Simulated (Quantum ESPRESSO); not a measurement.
**Bands by layer and vacuum level of the (001) face of hcp Ru (8-atom slab)**

How far below the vacuum do the levels of the (001) face of hcp Ru (8-atom slab) lie, and where along the normal do they sit?

From the literature, measured:
- Core-level shift, Ru 3d5/2 SCLS, clean surface, first layer S1 against bulk (positive = more strongly bound), fit strategy (i): -366 meV (high-resolution synchrotron XPS; clean single crystal in UHV, below 130 K; value depends slightly on fit strategy (-360 meV in strategy ii)). “Surface Core Level Shifts of Clean and Oxygen Covered Ru(0001)”, 2001, arxiv:cond-mat/0102350.
- Core-level shift, Ru 3d5/2 first-layer atom S1 relative to bulk, clean surface: -371 meV (high-resolution XPS; clean single-crystal surface). “O- and H- induced surface core level shifts on Ru(0001): Prevalence of the additivity rule”, 2008, arxiv:0810.2977.
- Relaxation, delta d1, first interlayer relaxation from earlier SXRD study: -2.4 % (surface x-ray diffraction; Ru(0001) crystal, earlier work; Literature value cited from an earlier study; possible hydrogen adsorption effect debated). Quoted in “Determining the structure of Ru(0001) from low-energy electron diffraction of a single terrace”, 2006, arxiv:cond-mat/0601475.

Calculated with Quantum ESPRESSO 7.5; DFT, PBEsol, plane waves, ultrasoft GBRV pseudopotentials, scalar-relativistic.

### 1. Set-up

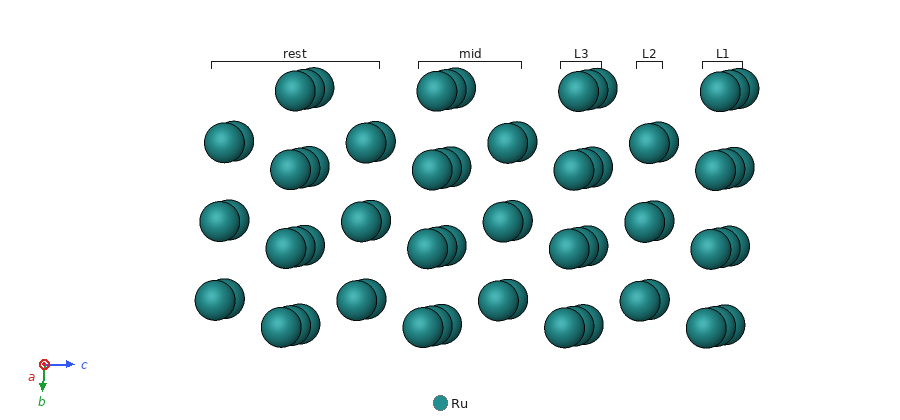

Start, viewed from the side, with the c axis across the page; ruthenium teal. 2×3×1 cells are drawn. Some periodic images of atoms are drawn too.

The cell holds 8 atoms: 8 Ru. Its edges and angles: a = 2.706 Å, b = 2.706 Å, c = 28.983 Å, α = 90.0°, β = 90.0°, γ = 60.0°. It derives from Ru. How the cell was made: stoichiometric; both faces alike; layers: 8. Regions: L1, 1 atom (1 Ru); L2, 1 atom (1 Ru); L3, 1 atom (1 Ru); mid, 2 atoms (2 Ru); rest, 3 atoms (3 Ru). Vacuum lies along c.

### 2. Relaxation

The cut or typed positions aren't at rest, and spectra shift with geometry, so the relaxation comes first. 2 atoms are held to stand for the bulk.

relax.in

```
&control
  calculation = 'relax'
  prefix = 'pes'
  outdir = './tmp'
  pseudo_dir = './pp'
  tprnfor = .true.
  nstep = 45
  forc_conv_thr = 0.00117
/
&system
  ibrav = 0
  nat = 8
  ntyp = 1
  ecutwfc = 40.0
  ecutrho = 200.0
  occupations = 'smearing'
  nbnd = 72
  smearing = 'fd'
  degauss = 0.00367
/
&electrons
  conv_thr = 4.8e-08
  mixing_beta = 0.3
  electron_maxstep = 120
  mixing_mode = 'local-TF'
/
&ions
/
ATOMIC_SPECIES
Ru 101.0700 ru_pbesol_v1.2.uspp.F.UPF
CELL_PARAMETERS angstrom
 2.706000000 0.000000000 0.000000000
 1.353000000 2.343464743 0.000000000
 0.000000000 0.000000000 28.983122000
ATOMIC_POSITIONS crystal
Ru 0.000000000 0.000000000 0.758480125
Ru 0.666666667 0.666666667 0.684628661
Ru 0.000000000 0.000000000 0.610777196
Ru 0.666666667 0.666666667 0.536925732 0 0 0
Ru 0.000000000 0.000000000 0.463074268 0 0 0
Ru 0.666666667 0.666666667 0.389222804
Ru 0.000000000 0.000000000 0.315371339
Ru 0.666666667 0.666666667 0.241519875
K_POINTS automatic
12 12 1 0 0 0
```

Command:

```console
OMP_NUM_THREADS=1 mpirun -n 4 pw.x -nk 4 -in relax.in > relax.out
```

Log:

```text
Program PWSCF v.7.5 starts

     This program is part of the open-source Quantum ESPRESSO suite
     for quantum simulation of materials; please cite
         "P. Giannozzi et al., J. Phys.:Condens. Matter 21 395502 (2009);
         "P. Giannozzi et al., J. Phys.:Condens. Matter 29 465901 (2017);
         "P. Giannozzi et al., J. Chem. Phys. 152 154105 (2020);
          URL
     in publications or presentations arising from this work. More details at

     Parallel version (MPI & OpenMP), running on       4 processor cores
     Number of MPI processes:                 4
     Threads/MPI process:                     1

     MPI processes distributed on     1 nodes
     1517 MiB available memory on the printing compute node when the environment starts

     Current dimensions of program PWSCF are:
     Max number of different atomic species (ntypx) = 10
     Max number of k-points (npk) =  40000
     Max angular momentum in pseudopotentials (lmaxx) =  4
     Message from routine setup:
     using ibrav=0 with symmetry is DISCOURAGED, use correct ibrav instead

     K-points division:     npool     =       4
     Subspace diagonalization in iterative solution of the eigenvalue problem:
     a serial algorithm will be used

     G-vector sticks info
     --------------------
     sticks:   dense  smooth     PW     G-vecs:    dense   smooth      PW
     Sum         361     295     91                59323    42467    7969

     Using Slab Decomposition

     bravais-lattice index     =            0
     lattice parameter (alat)  =       5.1136  a.u.
     unit-cell volume          =    1240.3035 (a.u.)^3
     number of atoms/cell      =            8
     number of atomic types    =            1
     number of electrons       =       128.00
     number of Kohn-Sham states=           72
     kinetic-energy cutoff     =      40.0000  Ry
     charge density cutoff     =     200.0000  Ry
     scf convergence threshold =      4.8E-08
     mixing beta               =       0.3000
     number of iterations used =            8  local-TF  mixing
     energy convergence thresh.=      1.0E-04
     force convergence thresh. =      1.2E-03
     Exchange-correlation= SLA  PW   PSX  PSC
                           (   1   4  10   8   0   0   0)
     nstep                     =           45

     celldm(1)=   5.113599  celldm(2)=   0.000000  celldm(3)=   0.000000
     celldm(4)=   0.000000  celldm(5)=   0.000000  celldm(6)=   0.000000

     crystal axes: (cart. coord. in units of alat)
               a(1) = (   1.000000   0.000000   0.000000 )
               a(2) = (   0.500000   0.866025   0.000000 )
               a(3) = (   0.000000   0.000000  10.710688 )

     reciprocal axes: (cart. coord. in units 2 pi/alat)
               b(1) = (  1.000000 -0.577350  0.000000 )
               b(2) = (  0.000000  1.154701  0.000000 )
               b(3) = (  0.000000  0.000000  0.093365 )

     PseudoPot. # 1 for Ru read from file:
     ./pp/ru_pbesol_v1.2.uspp.F.UPF
     Pseudo is Ultrasoft + core correction, Zval = 16.0
     Generated by new atomic code, or converted to UPF format
     Using radial grid of  967 points,  6 beta functions with:
                l(1) =   0
                l(2) =   0
                l(3) =   1
                l(4) =   1
                l(5) =   2
                l(6) =   2
     Q(r) pseudized with  8 coefficients,  rinner =    1.300   1.300   1.300
                                                       1.300   1.300

     atomic species   valence    mass     pseudopotential
     Ru               16.00   101.07000     Ru( 1.00)

     12 Sym. Ops., with inversion, found ( 6 have fractional translation)

   Cartesian axes

     site n.     atom                  positions (alat units)
         1        Ru     tau(   1) = (   0.0000000   0.0000000   8.1238440  )
         2        Ru     tau(   2) = (   1.0000000   0.5773503   7.3328441  )
         3        Ru     tau(   3) = (   0.0000000   0.0000000   6.5418440  )
         4        Ru     tau(   4) = (   1.0000000   0.5773503   5.7508440  )
         5        Ru     tau(   5) = (   0.0000000   0.0000000   4.9598441  )
         6        Ru     tau(   6) = (   1.0000000   0.5773503   4.1688441  )
         7        Ru     tau(   7) = (   0.0000000   0.0000000   3.3778440  )
         8        Ru     tau(   8) = (   1.0000000   0.5773503   2.5868441  )

     number of k points=    19  Fermi-Dirac smearing, width (Ry)=  0.0037
                       cart. coord. in units 2pi/alat
        k(    1) = (   0.0000000   0.0000000   0.0000000), wk =   0.0138889
        k(    2) = (   0.0000000   0.0962250   0.0000000), wk =   0.0833333
        k(    3) = (   0.0000000   0.1924501   0.0000000), wk =   0.0833333
        k(    4) = (   0.0000000   0.2886751   0.0000000), wk =   0.0833333
        k(    5) = (   0.0000000   0.3849002   0.0000000), wk =   0.0833333
        k(    6) = (   0.0000000   0.4811252   0.0000000), wk =   0.0833333
        k(    7) = (   0.0000000  -0.5773503   0.0000000), wk =   0.0416667
        k(    8) = (   0.0833333   0.1443376   0.0000000), wk =   0.0833333
        k(    9) = (   0.0833333   0.2405626   0.0000000), wk =   0.1666667
        k(   10) = (   0.0833333   0.3367877   0.0000000), wk =   0.1666667
        k(   11) = (   0.0833333   0.4330127   0.0000000), wk =   0.1666667
        k(   12) = (   0.0833333  -0.6254628   0.0000000), wk =   0.1666667
        k(   13) = (   0.1666667   0.2886751   0.0000000), wk =   0.0833333
        k(   14) = (   0.1666667   0.3849002   0.0000000), wk =   0.1666667
        k(   15) = (   0.1666667  -0.6735753   0.0000000), wk =   0.1666667
        k(   16) = (   0.1666667  -0.5773503   0.0000000), wk =   0.0833333
        k(   17) = (   0.2500000  -0.7216878   0.0000000), wk =   0.0833333
        k(   18) = (   0.2500000  -0.6254628   0.0000000), wk =   0.1666667
        k(   19) = (   0.3333333  -0.5773503   0.0000000), wk =   0.0277778

     Dense  grid:    59323 G-vectors     FFT dimensions: (  24,  24, 250)

     Smooth grid:    42467 G-vectors     FFT dimensions: (  24,  24, 225)

     Estimated max dynamical RAM per process >     129.69 MB

     Estimated total dynamical RAM >     475.30 MB

     Initial potential from superposition of free atoms

     starting charge     119.9999, renormalised to     128.0000

     negative rho (up, down):  6.221E-01 0.000E+00
     Starting wfcs are  104 randomized atomic wfcs

     total cpu time spent up to now is        2.0 secs

     per-process dynamical memory:    77.9 Mb

     Self-consistent Calculation

     iteration #  1     ecut=    40.00 Ry     beta= 0.30
[...]
new trust radius        =       0.0090835975 bohr
     new conv_thr            =       0.0000000045 Ry

ATOMIC_POSITIONS (crystal)
[...]
Ru               0.6666666670        0.6666666670        0.5369257320    0   0   0
Ru               0.0000000000        0.0000000000        0.4630742680    0   0   0
[...]
Ru               0.0000000000        0.0000000000        0.3145557213
Ru               0.6666666670        0.6666666670        0.2441405079

     XML data file
     NEW-OLD atomic charge density approx. for the potential

[...]
per-process dynamical memory:   101.5 Mb

     Self-consistent Calculation

[...]
estimated scf accuracy    <       0
[... cut ...]
4  12.9153  13.1785  13.2396  13.3990  13.4719  13.4994

          k = 0.3333-0.5774 0.0000 (  5295 PWs)   bands (ev):

[...]
the Fermi energy is    11.9110 ev

!    total energy              =   -1553.79923745 Ry
[...]
smearing contrib. (-TS)   =      -0.00483891 Ry
     internal energy E=F+TS    =   -1553.79439854 Ry

     The total energy is F=E-TS. E is the sum of the following terms:
     one-electron contribution =  -14651.55058202 Ry
     hartree contribution      =    7365.09654808 Ry
     xc contribution           =    -205.95078661 Ry
     ewald contribution        =    5938.61042202 Ry

     convergence has been achieved in  18 iterations

[...]
Forces acting on atoms (cartesian axes, Ry/au):

     atom    1 type  1   force =     0.00000000    0.00000000   -0.00187258
     atom    2 type  1   force =     0.00000000    0.00000000   -0.00253261
     atom    3 type  1   force =     0.00000000    0.00000000   -0.00605592
     atom    4 type  1   force =     0.00000000    0.00000000   -0.00257200
     atom    5 type  1   force =     0.00000000    0.00000000    0.00257200
     atom    6 type  1   force =     0.00000000    0.00000000    0.00605592
     atom    7 type  1   force =     0.00000000    0.00000000    0.00253261
     atom    8 type  1   force =     0.00000000    0.00000000    0.00187258

     Total force =     0.009653     Total SCF correction =     0.000045
     Energy error            =      3.3E-04 Ry
     Gradient error          =      6.1E-03 Ry/Bohr

     number of scf cycles    =   8
     number of bfgs steps    =   7

     energy             old  =   -1553.7989087330 Ry
     energy             new  =   -1553.7992374482 Ry

     CASE: energy            _new < energy            _old

     new trust radius        =       0.0337228558 bohr
     new conv_thr            =       0.0000000016 Ry

ATOMIC_POSITIONS (crystal)
Ru               0.0000000000        0.0000000000        0.7544931996
Ru               0.6666666670        0.6666666670        0.6839619998
Ru               0.0000000000        0.0000000000        0.6109889698
Ru               0.6666666670        0.6666666670        0.5369257320    0   0   0
Ru               0.0000000000        0.0000000000        0.4630742680    0   0   0
Ru               0.6666666670        0.6666666670        0.3890110302
Ru               0.0000000000        0.0000000000        0.3160380002
Ru               0.6666666670        0.6666666670        0.2455068004

     XML data file
     NEW-OLD atomic charge density approx. for the potential

[...]
per-process dynamical memory:   101.5 Mb

     Self-consistent Calculation

[...]
c_bands:  1 eigenvalues not converged
[...]
total energy              =   -1553.79956165 Ry
     estimated scf accuracy    <       0.00003329 Ry

     iteration # 13     ecut=    40.00 Ry     beta= 0.30
     Davidson diagonalization with overlap
     ethr =  2.60E-08,  avg # of iterations =  4.2

     negative rho (up, down):  6.079E-01 0.000E+00

     total cpu time spent up to now is      400.1 secs

     total energy              =   -1553.79957226 Ry
     estimated scf accuracy    <       0.00005880 Ry

     iteration # 14     ecut=    40.00 Ry     beta= 0.30
     Davidson diagonalization with overlap
     ethr =  2.60E-08,  avg # of iterations =  3.0

     negative rho (up, down):  6.079E-01 0.000E+00

     total cpu time spent up to now is      402.5 secs

     total energy              =   -1553.79957621 Ry
     estimated scf accuracy    <       0.00006067 Ry

     iteration # 15     ecut=    40.00 Ry     beta= 0.30
     Davidson diagonalization with overlap
     ethr =  2.60E-08,  avg # of iterations =  1.0

     negative rho (up, down):  6.080E-01 0.000E+00

     total cpu time spent up to now is      404.6 secs

     total energy              =   -1553.79957585 Ry
     estimated scf accuracy    <       0.00001603 Ry

     iteration # 16     ecut=    40.00 Ry     beta= 0.30
     Davidson diagonalization with overlap
     ethr =  1.25E-08,  avg # of iterations =  2.3

     negative rho (up, down):  6.080E-01 0.000E+00

     total cpu time spent up to now is      406.8 secs

     total energy              =   -1553.79957650 Ry
     estimated scf accuracy    <       0.00000327 Ry

     iteration # 17     ecut=    40.00 Ry     beta= 0.30
     Davidson diagonalization with overlap
     ethr =  2.56E-09,  avg # of iterations =  1.6

     negative rho (up, down):  6.080E-01 0.000E+00

     total cpu time spent up to now is      409.0 secs

     total energy              =   -1553.79957664 Ry
     estimated scf accuracy    <       0.00000023 Ry

     iteration # 18     ecut=    40.00 Ry     beta= 0.30
     Davidson diagonalization with overlap
     ethr =  1.81E-10,  avg # of iterations =  4.2

     negative rho (up, down):  6.080E-01 0.000E+00

     total cpu time spent up to now is      411.8 secs

     total energy              =   -1553.79957667 Ry
     estimated scf accuracy    <          1.8E-09 Ry

     iteration # 19     ecut=    40.00 Ry     beta= 0.30
     Davidson diagonalization with overlap
     ethr =  1.41E-12,  avg # of iterations =  6.2

     negative rho (up, down):  6.080E-01 0.000E+00

     total cpu time spent up to now is      415.1 secs

     total energy              =   -1553.79957667 Ry
     estimated scf accuracy    <          5.3E-09 Ry

     iteration # 20     ecut=    40.00 Ry     beta= 0.30
     Davidson diagonalization with overlap
     ethr =  1.41E-12,  avg # of iterations =  3.6

     negative rho (up, down):  6.080E-01 0.000E+00

     total cpu time spent up to now is      417.6 secs

     End of self-consistent calculation

[...]
k = 0.0000 0.2887 0.0000 (  5295 PWs)   bands (ev):

[...]
k = 0.0000 0.3849 0.0000 (  5317 PWs)   bands (ev):

[...]
k = 0.0000 0.4811 0.0000 (  5319 PWs)   bands (ev):

[...]
k = 0.0000-0.5774 0.0000 (  5334 PWs)   bands (ev):

[...]
k = 0.0833 0.1443 0.0000 (  5241 PWs)   bands (ev):

[...]
k = 0.0833 0.2406 0.0000 (  5276 PWs)   bands (ev):

[...]
k = 0.0833 0.3368 0.0000 (  5301 PWs)   bands (ev):

[...]
k = 0.0833 0.4330 0.0000 (  5333 PWs)   bands (ev):

[...]
k = 0.0833-0.6255 0.0000 (  5322 PWs)   bands (ev):

[...]
5.7397   5.7491   5.8670   5.9423   6.0420   6.0765   6.3019   6.7428
     6.9318   7.2856   7.5220   7.6094   7.7106   8.0282   8.5593   8.8125
     8.9220   9.3863   9.5375  10.0986  10.2135  10.3795  10.6173  10.8622
    11.0809  11.3992  11.7008  12.0430  12.1840  12.3637  12.9246  12.9636
    13.0142  13.2775  13.3544  13.4187  13.5031  13.5492  13.6320  13.7386

          k = 0.1667 0.2887 0.0000 (  5293 PWs)   bands (ev):

   -61.2416 -61.2416 -61.0676 -61.0442 -61.0010 -60.9558 -60.7504 -60.7504
   -31.5525 -31.5490 -31.4641 -31.4469 -31.3600 -31.2682 -31.1630 -31.1275
   -31.0803 -31.0559 -31.0196 -30.9325 -30.8936 -30.8520 -30.8257 -30.7749
   -30.7
```

The job ended after 9.6 min (4 MPI ranks of Intel Xeon 6975P-C (Granite Rapids), shared host; 38 min of CPU time).

The steps of the relaxation:

```
step  energy less that of the first step (eV)  largest force (eV/Å)
   1                                   0.0000                1.0341
   2                                  -0.0522                0.7468
   3                                  -0.0850                0.4223
   4                                  -0.0979                0.2833
   5                                  -0.1009                0.2445
   6                                  -0.1038                0.1996
   7                                  -0.1075                0.1416
   8                                  -0.1119                0.1557
   9                                  -0.1166                0.1875
  10                                  -0.1192                0.1746
  11                                  -0.1203                0.2117
  12                                  -0.1210                0.2396
```

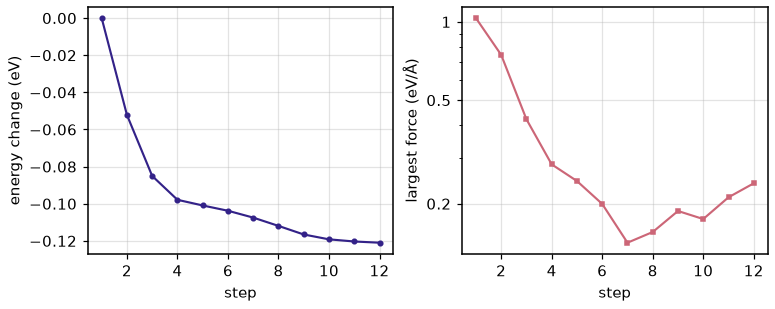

Energy and largest force along the relaxation.

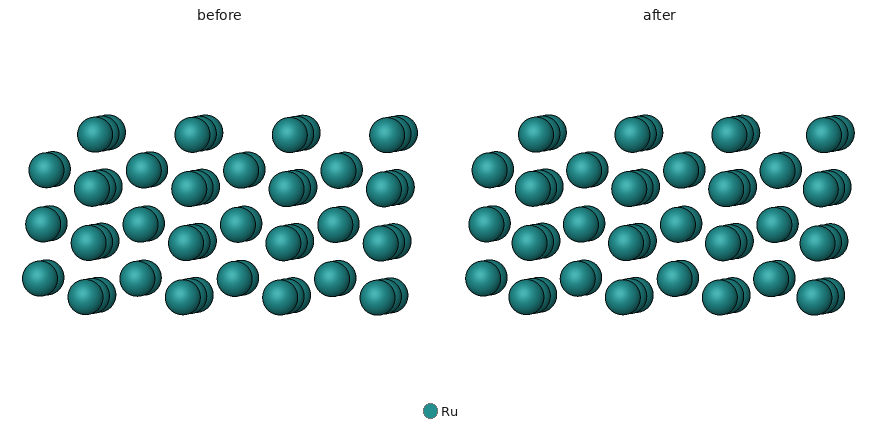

The structure before and after the relaxation, drawn at the same scale.

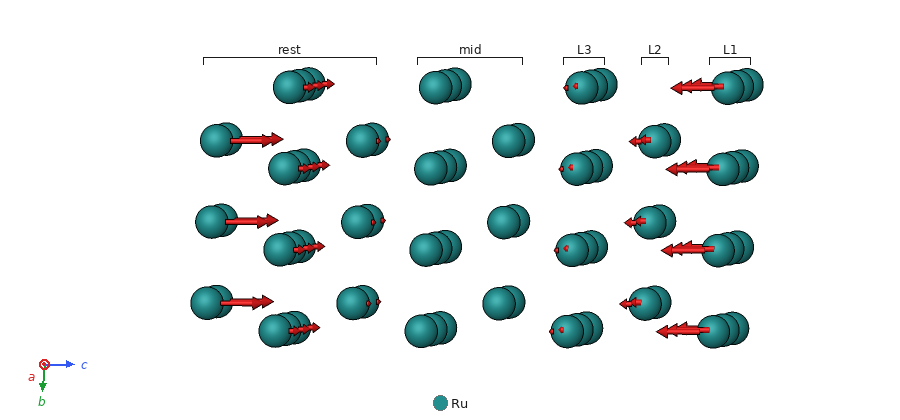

Displacements in the relaxation, exaggerated; the longest in the cell stands for 0.14 Å. 2×3×1 cells are drawn. Some periodic images of atoms are drawn too.

The atoms that moved most (Å):

```csv
atom,dx,dy,dz,length
Ru8,0.000,0.000,0.140,0.140
Ru1,0.000,0.000,-0.140,0.140
Ru2,0.000,0.000,-0.040,0.040
Ru7,0.000,0.000,0.040,0.040
Ru6,0.000,0.000,0.017,0.017
Ru3,0.000,0.000,-0.017,0.017
```

Numbers from this step:

| Item | Value |
| --- | --- |
| free energy | -21140.5246 eV |
| Fermi energy | 11.91 eV |

The relaxation ends 15 meV an atom lower, with a reported largest force of 0.24 eV/Å.

(Continued in part 2 of 3.)

[Logs are printed without paths, hosts, clocks, repeated set-up lines and the standing remarks that a program may print on its own settings, such as how far it seeks lower states.]

[Hosts, paths, dates, database ids (printed as entryN), source tags and the programs' standing remarks are cut or masked in the printed files.]

[Maps of the electrostatic potential energy from the unnamed code leave out the sawtooth potential of an applied field or a dipole correction, so their vacuum need not be flat; work functions include it.]
